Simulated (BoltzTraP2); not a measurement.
# NaCuO₂: the thermopower peaks and the band gap

NaCuO₂ (space group C2/m, No. 12); a = 6.486 Å, b = 2.736 Å, c = 6.058 Å and β = 120.7°. Bands from the unnamed code with PBEsol, interpolated and summed by BoltzTraP2 with a constant relaxation time.

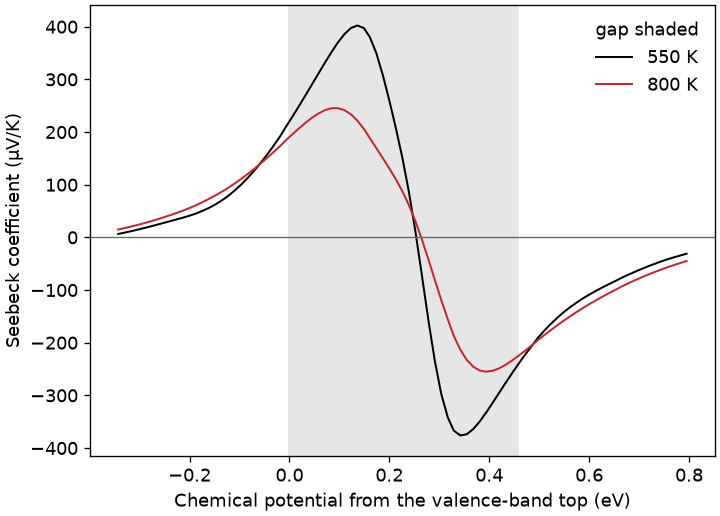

At 550 K S reaches 402 µV/K on the hole side of the gap and −376 µV/K on the electron side. It passes through zero at 0.25 eV, where the parts of holes and electrons cancel, close to the middle of the gap. The rule of Goldsmid and Sharp, E_g ≈ 2e|S|T at the largest |S|, gives 0.44 eV; the gap of these bands is 0.46 eV. PBEsol tends to make gaps too small, and the peaks with them.

Unless a measurement is named, the values are calculated.

Measured cost of this study's runs, whether or not they are used above (PBEsol, NaCuO2, 4 atoms), all on 2 threads of Intel Xeon Platinum 8259CL at 2.50GHz (Skylake/Cascade Lake), shared host:

| program | run | k-mesh | cutoff | dense mesh | wall time |
| --- | --- | --- | --- | --- | --- |
| unnamed code | cell relaxation | 14×14×8 | 420 eV | – | 2.1 min |
| unnamed code | SCF, dense-mesh levels and bands, from a saved state | 14×14×8 | 420 eV | 14×14×6 | 17 s |
| BoltzTraP2 | BoltzTraP2 interpolation and integration | – | – | 14×14×6 | 6.5 s |
